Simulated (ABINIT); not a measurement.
# BaTe: electron–phonon self-energy of the band edges in ABINIT

Aim: the zero-point and thermal shift of the gap of BaTe in non-adiabatic Allen–Heine–Cardona theory.

Method: DFT LDA, scalar-relativistic, plane waves, PseudoDojo norm-conserving pseudopotentials, in ABINIT 10.8.3.

The database entry behind the starting cell differs from later determinations by our own check (about 2.5 % short), so it need not match the best structure at ambient conditions.

## Step 1: Set-up

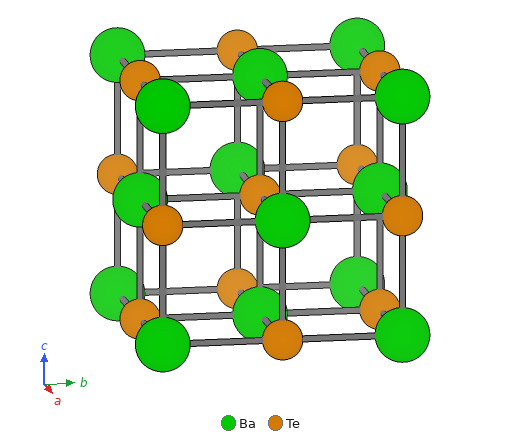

Start, viewed slightly off an axis; barium green, tellurium orange. This picture shows the conventional cell, with its axes. Some periodic images of atoms are drawn too.

Coordinates:

```cif
data_structure
_symmetry_space_group_name_H-M 'P 1'
_symmetry_Int_Tables_number 1
_cell_length_a 4.8225
_cell_length_b 4.8225
_cell_length_c 4.8225
_cell_angle_alpha 60.000
_cell_angle_beta 60.000
_cell_angle_gamma 60.000
_cell_volume 79.30
loop_
_atom_site_label
_atom_site_type_symbol
_atom_site_fract_x
_atom_site_fract_y
_atom_site_fract_z
_atom_site_occupancy
Ba1 Ba 0.00000 0.00000 0.00000 1
Te2 Te 0.50000 0.50000 0.50000 1
```

## Step 2: Relaxation

Band edges move by tens of meV for each per cent of volume, so cell and ions are relaxed before anything is read from the bands.

Input file relax.abi:

```
# relaxation
ionmov 2
optcell 2
ecutsm 0.5
dilatmx 1.08
ntime 40
tolmxf 2.0d-06
tolvrs 1.0d-14
prtwf 0
prtden 0
chksymtnons 0

# basis, mesh and filling
ecut 41.0
ngkpt 4 4 4
nshiftk 1
shiftk 0.0 0.0 0.0
istwfk *1
occopt 1
nband 13
nstep 100
diemac 9.0
prtebands 0
prtgsr 0

# cell and atoms
acell 3*1.0 Angstrom
rprim 
    -3.41 0.0 3.41
    0.0 3.41 3.41
    -3.41 3.41 0.0
ntypat 2
znucl 56 52
natom 2
typat 1 2
xred 
    0.0 0.0 0.0
    0.5 0.5 0.5
pp_dirpath "./pseudo"
pseudos "Ba.upf, Te.upf"
```

Command:

```console
OMP_NUM_THREADS=1 mpirun -n 4 abinit relax.abi > relax.log
```

Numbers of over 12 decimals in the logs are rounded to 6 here.

What it wrote:

```text
[banners, grids, parts of the stress and lines that vanish by symmetry left out]
- input  file    -> relax.abi
- output file    -> relax.abo
- root for input  files -> relaxi
[...]
Symmetries : space group Fm -3 m (#225); Bravais cF (face-center cubic)
[...]
mpw =        8480          nfft =      216000          nkpt =           8
[...]
== DATASET  1 ==================================================================
[...]
sigma(2 2)= -1.92196197E-10  sigma(3 1)=  0.00000000E+00
  sigma(3 3)= -1.92196202E-10  sigma(2 1)=  0.00000000E+00
[...]
- sigma(1 1)= -5.65460740E-06  sigma(3 2)=  0.00000000E+00
- sigma(2 2)= -5.65460735E-06  sigma(3 1)=  0.00000000E+00
- sigma(3 3)= -5.65460748E-06  sigma(2 1)=  0.00000000E+00
[...]
fcart     -0.0000000000E+00 -0.0000000000E+00 -0.0000000000E+00
           strten     -1.9219619906E-10 -1.9219619733E-10 -1.9219620166E-10
================================================================================

[key lines of the parts left out:]
pressure_GPa:   5.6546E-06
Total energy (etotal) [Ha]= -1.32932811043915E+02
```

Wall time 50 s (4 MPI ranks of Arm Neoverse V1, shared host); peak memory 0.12 GiB.

Relaxation path:

```
step  energy less that of the first step (eV)  largest force (eV/Å)  volume (Å³)
   1                                   0.0000                0.0000        79.30
   2                                  -0.0016                0.0000        79.56
   3                                  -0.0072                0.0000        81.49
   4                                  -0.0072                0.0000        81.56
   5                                  -0.0072                0.0000        81.56
```

```
conventional cell, symmetrised  before  after  change
                         a (Å)   6.820  6.884  +0.9 %
                         b (Å)   6.820  6.884  +0.9 %
                         c (Å)   6.820  6.884  +0.9 %
              volume (Å³/atom)   39.65  40.78  +2.8 %
```

The relaxed structure:

```
Ba Te
1.0
    -3.44203    0.00000    3.44203
     0.00000    3.44203    3.44203
    -3.44203    3.44203    0.00000
Ba Te
1 1
Direct
  0.00000 0.00000 0.00000
  0.50000 0.50000 0.50000
```

This step gave:

* free energy: -3617.2861 eV
* volume per atom: 40.78 Å³
* pressure: 5.65e-6 GPa

The cell grew by 2.8 % in volume.

## Step 3: Ground state

The ground state, with its potential written out for the Sternheimer part of the self-energy.

Input file gs.abi:

```
# ground state
tolvrs 1.0d-16
prtden 1
prtwf 1

# basis, mesh and filling
ecut 41.0
ngkpt 4 4 4
nshiftk 1
shiftk 0.0 0.0 0.0
istwfk *1
occopt 1
nband 13
nstep 100
diemac 9.0
prtebands 0
prtgsr 0

# cell and atoms
acell 3*1.0 Angstrom
rprim 
    -3.442025864 0.0 3.442025864
    0.0 3.442025864 3.442025864
    -3.442025864 3.442025864 0.0
ntypat 2
znucl 56 52
natom 2
typat 1 2
xred 
    0.0 0.0 0.0
    0.5 0.5 0.5
pp_dirpath "./pseudo"
pseudos "Ba.upf, Te.upf"

prtpot 1
```

Command:

```console
OMP_NUM_THREADS=1 mpirun -n 4 abinit gs.abi > gs.log
```

What it wrote:

```text
[banners, grids, parts of the stress and lines that vanish by symmetry left out]
- input  file    -> gs.abi
- output file    -> gs.abo
- root for input  files -> gsi
[...]
Symmetries : space group Fm -3 m (#225); Bravais cF (face-center cubic)
[...]
mpw =        6934          nfft =      157464          nkpt =           8
[...]
== DATASET  1 ==================================================================
[...]
sigma(1 1)=  2.95661999E-07  sigma(3 2)=  0.00000000E+00
  sigma(2 2)=  2.95661999E-07  sigma(3 1)=  0.00000000E+00
  sigma(3 3)=  2.95661999E-07  sigma(2 1)=  0.00000000E+00
[...]
- sigma(1 1)=  8.69867632E-03  sigma(3 2)=  0.00000000E+00
- sigma(2 2)=  8.69867632E-03  sigma(3 1)=  0.00000000E+00
- sigma(3 3)=  8.69867632E-03  sigma(2 1)=  0.00000000E+00
[...]
fcart      1.0106625909E-31  2.0213251819E-32  1.0106625909E-31
           strten      2.9566199866E-07  2.9566199866E-07  2.9566199866E-07
================================================================================

[key lines of the parts left out:]
pressure_GPa:  -8.6987E-03
```

Wall time 13 s (4 MPI ranks); peak memory 0.11 GiB; 51 s of CPU time.

This step gave:

| Property | Result |
| --- | --- |
| pressure | -0.008699 GPa |

The run ends at a pressure of -0.01 GPa.

## Step 4: Phonons and first-order potentials

Phonons and first-order potentials on the 4×4×4 mesh, with the field response for the long-range dipole terms.

Input file dfpt.abi:

```
ndtset 9

# common to the responses
getwfk_filepath "gso_WFK"
nqpt 1
kptopt 3
rfphon 1
rfatpol 1 2
rfdir 1 1 1
tolvrs 1.0d-08
prtpot 1
prtwf 0
prepgkk 0

# d/dk
qpt1 0.0 0.0 0.0
kptopt1 2
rfphon1 0
rfelfd1 2
iscf1 -3
tolvrs1 0.0
tolwfr1 1.0d-18
prtwf1 1
prtpot1 0

# zone centre: displacements and field
qpt2 0.0 0.0 0.0
kptopt2 2
rfelfd2 3
getddk2 1

# the other wavevectors
qpt3 0.25 0.0 0.0
qpt4 0.5 0.0 0.0
qpt5 0.25 0.25 0.0
qpt6 0.5 0.25 0.0
qpt7 -0.25 0.25 0.0
qpt8 0.5 0.5 0.0
qpt9 -0.25 0.5 0.25
getwfq_filepath3 "gso_WFK"
getwfq_filepath4 "gso_WFK"
getwfq_filepath5 "gso_WFK"
getwfq_filepath6 "gso_WFK"
getwfq_filepath7 "gso_WFK"
getwfq_filepath8 "gso_WFK"
getwfq_filepath9 "gso_WFK"

# basis, mesh and filling
ecut 41.0
ngkpt 4 4 4
nshiftk 1
shiftk 0.0 0.0 0.0
istwfk *1
occopt 1
nband 13
nstep 100
diemac 9.0
prtebands 0
prtgsr 0

# cell and atoms
acell 3*1.0 Angstrom
rprim 
    -3.442025864 0.0 3.442025864
    0.0 3.442025864 3.442025864
    -3.442025864 3.442025864 0.0
ntypat 2
znucl 56 52
natom 2
typat 1 2
xred 
    0.0 0.0 0.0
    0.5 0.5 0.5
pp_dirpath "./pseudo"
pseudos "Ba.upf, Te.upf"
```

Command:

```console
OMP_NUM_THREADS=1 mpirun -n 4 abinit dfpt.abi > dfpt.log
```

What it wrote:

```text
[banners, grids, parts of the stress and lines that vanish by symmetry left out]
- input  file    -> dfpt.abi
- output file    -> dfpt.abo
- root for input  files -> dfpti
[...]
DATASET    1 : space group Fm -3 m (#225); Bravais cF (face-center cubic)
[...]
nfft =      157464          nkpt =          36
[...]
DATASET    2 : space group Fm -3 m (#225); Bravais cF (face-center cubic)
[...]
nfft =      157464          nkpt =          36
[...]
ETOT  9   2.803547     -1.841E-09 4.759E-12 2.222E-07
 ETOT 10   2.803547     -2.256E-10 2.264E-13 4.850E-09
 At SCF step   10       vres2   =  4.85E-09 < tolvrs=  1.00E-08 =>converged.
[...]
Phonon wavevector (reduced coordinates) : -0.25000  0.50000  0.25000
 Phonon energies in Hartree :
[...]
Phonon frequencies in cm-1    :
-  5.463718E+01  5.463718E+01  8.677424E+01  8.830250E+01  1.060632E+02
-  1.060632E+02
[...]
fcart7     0.0000000000E+00  0.0000000000E+00  0.0000000000E+00
   
================================================================================
```

It took 25 min on 4 MPI ranks; peak memory 0.21 GiB.

ε∞:

```
7.57 0.00 0.00
0.00 7.57 0.00
0.00 0.00 7.57
```

The ε∞ is isotropic, 7.57.

## Step 5: Bands for the sum, k-mesh 4×4×4

The sum over wavevectors needs wavefunctions at k + q, with a few empty bands.

Input file nscf4_23.abi:

```
# bands on the mesh of the sum
iscf -2
getden_filepath "gso_DEN"
tolwfr 1.0d-16
nbdbuf 4
prtwf 1

# basis, mesh and filling
ecut 41.0
ngkpt 4 4 4
nshiftk 1
shiftk 0.0 0.0 0.0
istwfk *1
occopt 1
nband 27
nstep 100
diemac 9.0
prtebands 0
prtgsr 0

# cell and atoms
acell 3*1.0 Angstrom
rprim 
    -3.442025864 0.0 3.442025864
    0.0 3.442025864 3.442025864
    -3.442025864 3.442025864 0.0
ntypat 2
znucl 56 52
natom 2
typat 1 2
xred 
    0.0 0.0 0.0
    0.5 0.5 0.5
pp_dirpath "./pseudo"
pseudos "Ba.upf, Te.upf"
```

Command:

```console
OMP_NUM_THREADS=1 mpirun -n 4 abinit nscf4_23.abi > nscf4_23.log
```

What it wrote:

```text
[banners, grids, parts of the stress and lines that vanish by symmetry left out]
- input  file    -> nscf4_23.abi
- output file    -> nscf4_23.abo
- root for input  files -> nscf4_23i
[...]
Symmetries : space group Fm -3 m (#225); Bravais cF (face-center cubic)
[...]
mpw =        6934          nfft =      157464          nkpt =           8
[...]
== DATASET  1 ==================================================================
[...]
cutoff_energies: {ecut:  41.0, pawecutdg:  -1.0, }
[...]
-outvars: echo values of variables after computation
            acell      1.8897261259E+00  1.8897261259E+00  1.8897261259E+00 Bohr
================================================================================
```

Wall time 13 s (4 MPI ranks); peak memory 0.09 GiB; 50 s of CPU time.

Numbers from this step:

```yaml
gap_on_the_mesh_of_this_run: 1.316 eV
```

## Step 6: Self-energy, k-mesh 4×4×4, fine mesh 4×4×4

The Fan–Migdal and Debye–Waller terms at the band edges. High empty bands enter by the Sternheimer equation, and the divergence of polar coupling at the zone centre is integrated analytically.

Input file eph_q4.abi:

```
# electron-phonon self-energy
optdriver 7
eph_task 4
getddb_filepath "merged_DDB"
getdvdb_filepath "merged_DVDB"
getwfk_filepath "nscf4_23o_WFK"
getpot_filepath "gso_POT"
ddb_ngqpt 4 4 4
eph_ngqpt_fine 4 4 4
eph_stern 1
eph_intmeth 1
zcut 0.01 eV
tmesh 0.0 100.0 9
gw_qprange 0
symsigma 1
eph_frohl_ntheta 12
nfreqsp 241
freqspmax 2.4 eV
prtphdos 0
mixprec 1
boxcutmin 1.1
tolwfr 1.0d-14

# basis, mesh and filling
ecut 41.0
ngkpt 4 4 4
nshiftk 1
shiftk 0.0 0.0 0.0
istwfk *1
occopt 1
nband 23
nstep 100
diemac 9.0
prtebands 0
prtgsr 0

# cell and atoms
acell 3*1.0 Angstrom
rprim 
    -3.442025864 0.0 3.442025864
    0.0 3.442025864 3.442025864
    -3.442025864 3.442025864 0.0
ntypat 2
znucl 56 52
natom 2
typat 1 2
xred 
    0.0 0.0 0.0
    0.5 0.5 0.5
pp_dirpath "./pseudo"
pseudos "Ba.upf, Te.upf"
```

Input file mrgddb.in:

```
merged_DDB
merged
8
dfpto_DS2_DDB
dfpto_DS3_DDB
dfpto_DS4_DDB
dfpto_DS5_DDB
dfpto_DS6_DDB
dfpto_DS7_DDB
dfpto_DS8_DDB
dfpto_DS9_DDB
```

Input file mrgdv.in:

```
merged_DVDB
merged
28
dfpto_DS2_POT1
dfpto_DS2_POT4
dfpto_DS3_POT1
dfpto_DS3_POT2
dfpto_DS3_POT4
dfpto_DS3_POT5
dfpto_DS4_POT1
dfpto_DS4_POT2
dfpto_DS4_POT4
dfpto_DS4_POT5
dfpto_DS5_POT1
dfpto_DS5_POT4
dfpto_DS6_POT1
dfpto_DS6_POT2
dfpto_DS6_POT3
dfpto_DS6_POT4
dfpto_DS6_POT5
dfpto_DS6_POT6
dfpto_DS7_POT1
dfpto_DS7_POT3
dfpto_DS7_POT4
dfpto_DS7_POT6
dfpto_DS8_POT1
dfpto_DS8_POT4
dfpto_DS9_POT1
dfpto_DS9_POT2
dfpto_DS9_POT4
dfpto_DS9_POT5
```

Command:

```console
OMP_NUM_THREADS=1 mpirun -n 4 abinit eph_q4.abi > eph_q4.log
```

What it wrote:

```text
[banners, grids, parts of the stress and lines that vanish by symmetry left out]
- input  file    -> eph_q4.abi
- output file    -> eph_q4.abo
- root for input  files -> eph_q4i
[...]
Symmetries : space group Fm -3 m (#225); Bravais cF (face-center cubic)
[...]
mpw =        6934          nfft =       27000          nkpt =           8
[...]
== DATASET  1 ==================================================================
[...]
cutoff_energies: {ecut:  41.0, pawecutdg:  -1.0, }
[...]
Dielectric Tensor and Effective Charges
[...]
Effective charge tensors after
[...]
Integrating Frohlich model in small sphere around Gamma to accelerate qpt convergence
[...]
Phonon-resolved contributions to Sigma^{FM}(w=e_KS):
[...]
Final results in eV.
[...]
Phonon-resolved contributions to Sigma^{FM}(w=e_KS):
[...]
fcart      0.0000000000E+00  0.0000000000E+00  0.0000000000E+00
           strten      0.0000000000E+00  0.0000000000E+00  0.0000000000E+00
================================================================================
```

Run time: 11 s. Hardware: 4 MPI ranks; peak memory 0.12 GiB.

Bands 1 to 13 are filled; E_QP and Z are left blank where the level sits near a pole and the linearised equation fails. Self energy, by row:

```
T (K)   k1   k2  k3  band  E_KS (eV)  E_QP (eV)  E_QP - E_KS (eV)  Re Sigma(E_KS) (eV)  Im Sigma(E_KS) (eV)      Z  Fan-Migdal (eV)  Debye-Waller (eV)
    0    0    0   0    11      3.787      3.863             0.076                0.077                    0   0.98            0.008              0.069
    0    0    0   0    12      3.787      3.863             0.076                0.077                    0   0.98            0.008              0.069
    0    0    0   0    13      3.787      3.863             0.076                0.077                    0   0.98            0.008              0.069
    0    0    0   0    14      6.603      6.531            -0.072               -0.075                    0  0.964           -0.204              0.129
    0    0    0   0    15      6.603      6.531            -0.072               -0.075                    0  0.964           -0.204              0.129
    0    0    0   0    16      6.603      6.531            -0.072               -0.075                    0  0.964           -0.204              0.129
  300    0    0   0    11      3.787      3.873             0.086                0.094               -0.001  0.913           -0.365              0.459
  300    0    0   0    12      3.787      3.873             0.086                0.094               -0.001  0.913           -0.365              0.459
  300    0    0   0    13      3.787      3.873             0.086                0.094               -0.001  0.913           -0.365              0.459
  300    0    0   0    14      6.603      6.532            -0.071               -0.085               -0.002  0.841           -0.937              0.852
  300    0    0   0    15      6.603      6.532            -0.071               -0.085               -0.002  0.841           -0.937              0.852
  300    0    0   0    16      6.603      6.532            -0.071               -0.085               -0.002  0.841           -0.937              0.852
  600    0    0   0    11      3.787      3.883             0.097                0.115               -0.002  0.841           -0.797              0.911
  600    0    0   0    12      3.787      3.883             0.097                0.115               -0.002  0.841           -0.797              0.911
  600    0    0   0    13      3.787      3.883             0.097                0.115               -0.002  0.841           -0.797              0.911
  600    0    0   0    14      6.603      6.532            -0.071               -0.097               -0.004  0.728            -1.79              1.693
  600    0    0   0    15      6.603      6.532            -0.071               -0.097               -0.004  0.728            -1.79              1.693
  600    0    0   0    16      6.603      6.532            -0.071               -0.097               -0.004  0.728            -1.79              1.693
    0  0.5  0.5   0    12      3.413      3.473              0.06                0.071               -0.002  0.846           -0.007              0.078
    0  0.5  0.5   0    13      3.413      3.473              0.06                0.071               -0.002  0.846           -0.007              0.078
    0  0.5  0.5   0    14      5.103      5.034            -0.069                -0.07                    0  0.988           -0.185              0.115
  300  0.5  0.5   0    12      3.413      3.455             0.042                 0.07               -0.007  0.608            -0.45               0.52
  300  0.5  0.5   0    13      3.413      3.455             0.042                 0.07               -0.007  0.608            -0.45               0.52
  300  0.5  0.5   0    14      5.103      5.056            -0.047                -0.05               -0.001  0.936           -0.808              0.758
  600  0.5  0.5   0    12      3.413          -                 -                0.068               -0.013      -           -0.964              1.032
  600  0.5  0.5   0    13      3.413          -                 -                0.068               -0.013      -           -0.964              1.032
  600  0.5  0.5   0    14      5.103      5.079            -0.024               -0.028               -0.001  0.881           -1.534              1.506
```

Non-adiabatic Allen-Heine-Cardona theory, fixed cell. Table of shift of the fundamental gap, on the mass shell by temperature:

```
temperature (K)  shift of the fundamental gap, on the mass shell (meV)
              0                                                   -147
            100                                                   -146
            200                                                   -145
            300                                                   -144
            400                                                   -144
            500                                                   -143
            600                                                   -143
            700                                                   -142
            800                                                   -142
```

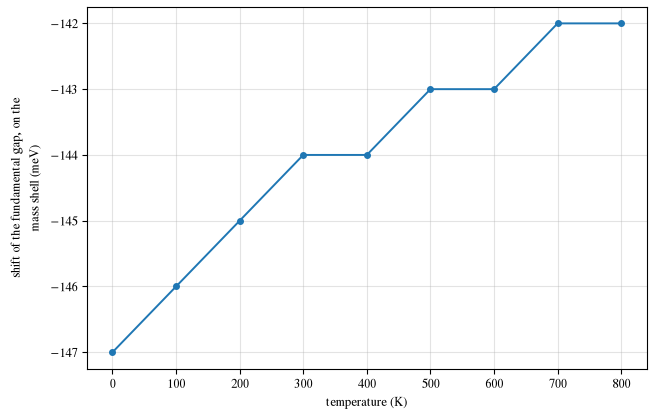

Shift of the fundamental gap, on the mass shell, plotted against temperature.

[end of part 1 of 4]

[Launcher and loader lines and one remark on files are left out of these logs.]

[Logs are printed without paths, hosts, clocks, repeated set-up lines and the standing remarks that a program may print on its own settings, such as how far it seeks lower states.]

[Hosts, paths, dates, database ids (printed as entryN), source tags and the programs' standing remarks are cut or masked in the printed files.]
